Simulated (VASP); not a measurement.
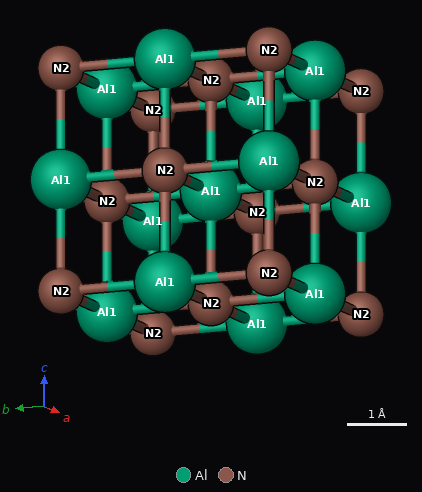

**Figure 1.** The structure as given in the input (ball-and-stick view of the cell 4 times as large as that of the calculation, set on its symmetry axes, seen at an oblique angle; atoms are numbered from 1 in the order of the input).

Geometry relaxation of AlN (part 1 of 2)

AlN (Fm-3m, 2 atoms in the cell), computed with Kohn-Sham DFT of a periodic cell, LDA, VASP PAW LDA potentials, recommended, no spin polarisation (VASP 6.6.1).

The structure derives from a Materials Project entry.

## OSZICAR
```
N       E                     dE             d eps       ncg     rms          rms(c)
DAV:   1    -0.419511015210E+01   -0.41951E+01   -0.32167E+03   832   0.655E+02
DAV:   2    -0.179040172878E+02   -0.13709E+02   -0.12382E+02  1040   0.821E+01
DAV:   3    -0.180149607033E+02   -0.11094E+00   -0.11094E+00   936   0.849E+00
DAV:   4    -0.180150569488E+02   -0.96246E-04   -0.96246E-04  1064   0.240E-01
DAV:   5    -0.180150569792E+02   -0.30331E-07   -0.30331E-07   960   0.356E-03    0.816E+00
RMM:   6    -0.161379538961E+02    0.18771E+01   -0.32230E+00   752   0.140E+01    0.327E+00
RMM:   7    -0.160865858713E+02    0.51368E-01   -0.28441E-01   752   0.409E+00    0.202E+00
RMM:   8    -0.160701312124E+02    0.16455E-01   -0.40362E-02   752   0.224E+00    0.319E-01
RMM:   9    -0.160670925610E+02    0.30387E-02   -0.45905E-03   752   0.602E-01    0.166E-01
RMM:  10    -0.160675258487E+02   -0.43329E-03   -0.36602E-03   752   0.481E-01    0.183E-01
RMM:  11    -0.160670326665E+02    0.49318E-03   -0.95881E-04   752   0.272E-01    0.327E-02
RMM:  12    -0.160670350770E+02   -0.24104E-05   -0.34366E-05   752   0.585E-02    0.279E-02
RMM:  13    -0.160670329089E+02    0.21681E-05   -0.68473E-05   752   0.653E-02    0.392E-02
RMM:  14    -0.160670318686E+02    0.10403E-05   -0.26035E-06   743   0.159E-02    0.376E-02
RMM:  15    -0.160670305548E+02    0.13137E-05   -0.18559E-05   752   0.353E-02    0.132E-02
RMM:  16    -0.160670552105E+02   -0.24656E-04   -0.46027E-05   753   0.549E-02    0.469E-02
RMM:  17    -0.160670427817E+02    0.12429E-04   -0.49426E-06   752   0.195E-02    0.377E-02
RMM:  18    -0.160670290323E+02    0.13749E-04   -0.40323E-05   777   0.507E-02    0.249E-03
RMM:  19    -0.160670293182E+02   -0.28592E-06   -0.18707E-06   742   0.125E-02    0.403E-03
RMM:  20    -0.160670292893E+02    0.28888E-07   -0.61641E-08   490   0.294E-03
   1 F= -.14236290E+02 E0= -.14236290E+02  d E =-.142363E+02
       N       E                     dE             d eps       ncg     rms          rms(c)
DAV:   1    -0.160560954010E+02    0.10934E-01   -0.19707E-02   968   0.142E+00    0.178E-01
RMM:   2    -0.160554786292E+02    0.61677E-03   -0.12366E-03   752   0.295E-01    0.468E-02
RMM:   3    -0.160554618897E+02    0.16739E-04   -0.12732E-04   752   0.999E-02    0.165E-02
RMM:   4    -0.160554554876E+02    0.64021E-05   -0.16034E-05   752   0.404E-02    0.796E-03
RMM:   5    -0.160554541874E+02    0.13002E-05   -0.37907E-06   752   0.176E-02    0.417E-03
RMM:   6    -0.160554543398E+02   -0.15239E-06   -0.47447E-07   717   0.638E-03    0.301E-03
RMM:   7    -0.160554541625E+02    0.17732E-06   -0.49077E-07   659   0.589E-03    0.266E-04
RMM:   8    -0.160554541665E+02   -0.40544E-08   -0.16585E-08   453   0.127E-03
   2 F= -.14236056E+02 E0= -.14236056E+02  d E =0.233532E-03
       N       E                     dE             d eps       ncg     rms          rms(c)
DAV:   1    -0.160634008506E+02   -0.79467E-02   -0.82479E-03   904   0.918E-01    0.117E-01
RMM:   2    -0.160631354715E+02    0.26538E-03   -0.53272E-04   752   0.194E-01    0.312E-02
RMM:   3    -0.160631285784E+02    0.68931E-05   -0.53861E-05   752   0.649E-02    0.108E-02
RMM:   4    -0.160631258976E+02    0.26808E-05   -0.66625E-06   752   0.261E-02    0.509E-03
RMM:   5    -0.160631253577E+02    0.53988E-06   -0.15434E-06   748   0.113E-02    0.266E-03
RMM:   6    -0.160631254309E+02   -0.73150E-07   -0.20105E-07   566   0.416E-03
   3 F= -.14236388E+02 E0= -.14236388E+02  d E =-.978620E-04
```

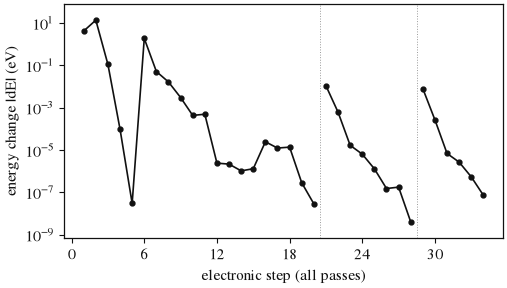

**Figure 2.** Convergence of the self-consistent field: energy change |dE| against the electronic step. Each stretch between dotted lines is the SCF of one geometry step of a relaxation. The 3 ionic steps take 6 to 20 electronic steps each. The density is held fixed in the first few steps, and dE rises again when its update begins.

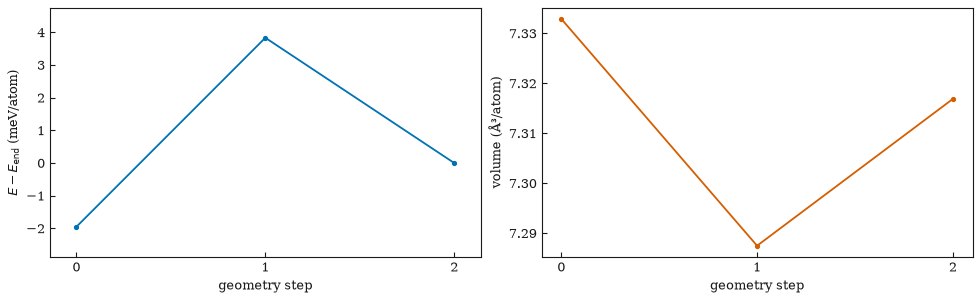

**Figure 3.** Progress of the relaxation, step by step (steps are counted from 0). The atoms keep their places relative to the cell (all moves are under 0.005 Å). The volume changes by −0.2 %, with a = b = c 3.886 → 3.883 Å (−0.1 %). The space group stays Fm-3m (No. 225). The energy rises by 2.0 meV per atom in 2 geometry steps. All forces vanish by symmetry, so only the cell relaxes.

## Parts of OUTCAR
```
SYSTEM = AlN
   PREC = Accurate
   ENCUT = 350
   EDIFF = 1E-7
   ISMEAR = 0
   LREAL = .False.
   LASPH = .True.
   NELM = 80
   ISIF = 3
   GGA = CA
   IBRION = 2
   NSW = 80
   EDIFFG = -0.002
   PSTRESS = 200.0

 ion  position               nearest neighbor table
   1  0.500  0.500  0.500-   2 1.94   2 1.94   2 1.94   2 1.94   2 1.94   2 1.94
   2  0.000  0.000  0.000-   1 1.94   1 1.94   1 1.94   1 1.94   1 1.94   1 1.94

  LATTYP: Found a face centered cubic cell.
 ALAT       =     3.8855785360

  Lattice vectors:

 A1 = (   0.0000000000,   1.9427892680,   1.9427892680)
 A2 = (   1.9427892680,   0.0000000000,   1.9427892680)
 A3 = (   1.9427892680,   1.9427892680,   0.0000000000)

Analysis of symmetry for initial positions (statically):
=====================================================================
 Subroutine PRICEL returns:
 Original cell was already a primitive cell.

 Routine SETGRP: Setting up the symmetry group for a
 face centered cubic supercell.

 Subroutine GETGRP returns: Found 48 space group operations
 (whereof 48 operations were pure point group operations)
 out of a pool of 48 trial point group operations.

The static configuration has the point symmetry O_h .

Analysis of symmetry for dynamics (positions and initial velocities):
=====================================================================
 Subroutine PRICEL returns:
 Original cell was already a primitive cell.

 Routine SETGRP: Setting up the symmetry group for a
 face centered cubic supercell.

 Subroutine GETGRP returns: Found 48 space group operations
 (whereof 48 operations were pure point group operations)
 out of a pool of 48 trial point group operations.

The dynamic configuration has the point symmetry O_h .

 Subroutine INISYM returns: Found 48 space group operations
 (whereof 48 operations are pure point group operations),
 and found     1 'primitive' translations

----------------------------------------------------------------------------------------

                                     Primitive cell

  volume of cell :      14.6658

  direct lattice vectors                    reciprocal lattice vectors
     0.000000000  1.942789268  1.942789268    -0.257361932  0.257361932  0.257361932
     1.942789268  0.000000000  1.942789268     0.257361932 -0.257361932  0.257361932
     1.942789268  1.942789268  0.000000000     0.257361932  0.257361932 -0.257361932

  length of vectors
     2.747518932  2.747518932  2.747518932     0.445763943  0.445763943  0.445763943

  position of ions in fractional coordinates (direct lattice)
     0.500000000  0.500000000  0.500000000
     0.000000000  0.000000000  0.000000000

  ion indices of the primitive-cell ions
   primitive index   ion index
                 1           1
                 2           2

----------------------------------------------------------------------------------------

 KPOINTS: regular mesh

Automatic generation of k-mesh.
 Grid dimensions read from file:
 generate k-points for:   10   10   10

 Generating k-lattice:

  Cartesian coordinates                     Fractional coordinates (reciprocal lattice)
    -0.025736193  0.025736193  0.025736193     0.100000000  0.000000000  0.000000000
     0.025736193 -0.025736193  0.025736193     0.000000000  0.100000000  0.000000000
     0.025736193  0.025736193 -0.025736193     0.000000000  0.000000000  0.100000000

  Length of vectors
     0.044576394  0.044576394  0.044576394

  Shift w.r.t. Gamma in fractional coordinates (k-lattice)
     0.000000000  0.000000000  0.000000000

 Subroutine IBZKPT returns following result:
 ===========================================

 Found     47 irreducible k-points:

 Following reciprocal coordinates:
            Coordinates               Weight
  0.000000  0.000000  0.000000      1.000000
  0.100000  0.000000  0.000000      8.000000
  0.200000  0.000000  0.000000      8.000000
  0.300000  0.000000  0.000000      8.000000
  0.400000  0.000000  0.000000      8.000000
  0.500000  0.000000  0.000000      4.000000
  0.100000  0.100000  0.000000      6.000000
  0.200000  0.100000  0.000000     24.000000
  0.300000  0.100000  0.000000     24.000000
  0.400000  0.100000  0.000000     24.000000
  0.500000  0.100000  0.000000     24.000000
 -0.400000  0.100000  0.000000     24.000000
 -0.300000  0.100000  0.000000     24.000000
 -0.200000  0.100000  0.000000     24.000000
 -0.100000  0.100000  0.000000     12.000000
  0.200000  0.200000  0.000000      6.000000
  0.300000  0.200000  0.000000     24.000000
  0.400000  0.200000  0.000000     24.000000
  0.500000  0.200000  0.000000     24.000000
 -0.400000  0.200000  0.000000     24.000000
 -0.300000  0.200000  0.000000     24.000000
 -0.200000  0.200000  0.000000     12.000000
  0.300000  0.300000  0.000000      6.000000
  0.400000  0.300000  0.000000     24.000000
 [... further k-points ...]
   k-points           NKPTS =     47   k-points in BZ     NKDIM =     47   number of bands    NBANDS=      8
   number of dos      NEDOS =    301   number of ions     NIONS =      2
   total plane-waves  NPLWV =   5832
   dimension x,y,z NGX =    18 NGY =   18 NGZ =   18
   dimension x,y,z NGXF=    36 NGYF=   36 NGZF=   36
   ions per type =               1   1
   NGX,Y,Z   is equivalent  to a cutoff of  10.89, 10.89, 10.89 a.u.
   NGXF,Y,Z  is equivalent  to a cutoff of  21.78, 21.78, 21.78 a.u.
 SYSTEM =  AlN
   PREC   = accura    normal or accurate (medium, high low for compatibility)
   ISTART =      0    job   : 0-new  1-cont  2-samecut
   ICHARG =      2    charge: 1-file 2-atom 10-const
   ISPIN  =      1    spin polarized calculation?
   LNONCOLLINEAR =      F non collinear calculations
   LSORBIT =      F    spin-orbit coupling
   LASPH  =      T    aspherical Exc in radial PAW
   ENCUT  =  350.0 eV  25.72 Ry    5.07 a.u.   4.19  4.19  4.19*2*pi/ulx,y,z
   NELM   =     80;   NELMIN=  2; NELMDL= -5     # of ELM steps
   EDIFF  = 0.1E-06   stopping-criterion for ELM
   LREAL  =      F    real-space projection
   EDIFFG = -.2E-02   stopping-criterion for IOM
   NSW    =     80    number of steps for IOM
   IBRION =      2    ionic relax: 0-MD 1-quasi-New 2-CG
   NFREE  =      1    steps in history (QN), initial steepest desc. (CG)
   ISIF   =      3    stress and relaxation
   ISYM   =      2    0-nonsym 1-usesym 2-fastsym
   POTIM  = 0.5000    time-step for ionic-motion
   TEBEG  =    0.0;   TEEND  =   0.0 temperature during run
   PSTRESS=  200.0 pullay stress
   NELECT =       8.0000    total number of electrons
   NUPDOWN=      -1.0000    fix difference up-down
   EMIN   =  10.00;   EMAX   =-10.00  energy-range for DOS
   EFERMI =   0.00;   METHOD = LEGACY
   ISMEAR =     0;   SIGMA  =   0.10  broadening in eV -4-tet -1-fermi 0-gaus
   EFERMI_NEDOS =   21; number of points for ismear=-14 and -15
   IALGO  =     68    algorithm
   IMIX   =      4    mixing-type and parameters
     AMIX     =   0.40;   BMIX     =  1.00
     AMIX_MAG =   1.60;   BMIX_MAG =  1.00
  volume/ion in A,a.u.               =       7.33        49.49
  Fermi-wavevector in a.u.,A,eV,Ry     =   1.337629  2.527753 24.344256  1.789252
  Thomas-Fermi vector in A             =   2.466163
   LORBIT       =      0    0 simple, 1 ext, 2 COOP (PROOUT), +10 PAW based schemes
   GGA     = CA    functional components
   LHFCALC =     F    Hartree Fock is set to
   AEXX    =    0.0000 exact exchange contribution
   IVDW    =     0    specifies the selected vdW correction
   LEPSILON=     F    determine dielectric tensor
   LRPA    =     F    only Hartree local field effects (RPA)
 conjugate gradient relaxation of ions
 non-spin polarized calculation
 RMM-DIIS sequential band-by-band and
 Gauss-broadening in eV      SIGMA  =   0.10
  energy-cutoff  :      350.00
  volume of cell :       14.67
 maximum number of plane-waves:       229
 NGX is ok and might be reduce to    18
   NGX =  9   NGY =  9   NGZ =  9

--------------------------------------- Ionic step        1  -------------------------------------------

 number of electron       8.0000002 magnetization
```

Run time: the LDA cell relaxation behind this (2 atoms in its input) took 4.5 s on one MPI rank of Intel Xeon 6975P-C (Granite Rapids). The command was `mpirun -np 1 vasp_std > vasp.out`. The host was shared, so the time is rough.
